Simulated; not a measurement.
# How much light does one layer of PtTeSe absorb?

A sheet of PtTeSe, a = 3.892 Å in the plane. Its cell was built from a single layer of PtTe₂, with the Te of the upper face replaced by Se. The program computed the response with PBE, from independent transitions between the bands, on a mesh of 15 × 15 × 1 k-points, with Gaussian lines of 0.17 eV full width. The curve is for a free sheet in a vacuum, with light falling on it at a right angle.

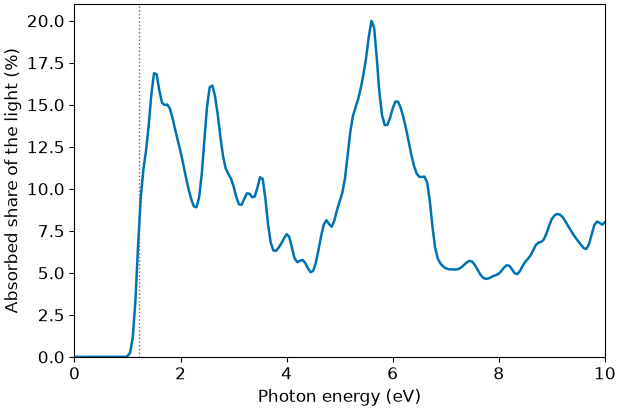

The dotted line marks the smallest vertical gap on the mesh, 1.22 eV. In the range drawn absorption is strongest at 5.6 eV, where the sheet takes up 20.0 % of the light. The first maximum lies at 1.5 eV with 17.0 %. At 2 eV it absorbs 12.2 %.

The attraction between electron and hole, which binds excitons especially strongly in sheets, is left out. Local fields are left out too. Two errors of the gap work against each other: PBE as a rule makes it too small, and leaving out spin–orbit coupling, which is sizeable for Pt and Te, as a rule makes it too large. Whether the sheet is stable in this form isn't tested.

The run (SCF and optical response, PBE, TePtSe, 3 atoms, k-mesh 8×8×1, cutoff 420 eV, dense mesh 15×15×1) took 33 s on 4 threads of Intel Xeon 6975P-C (Granite Rapids), shared host.
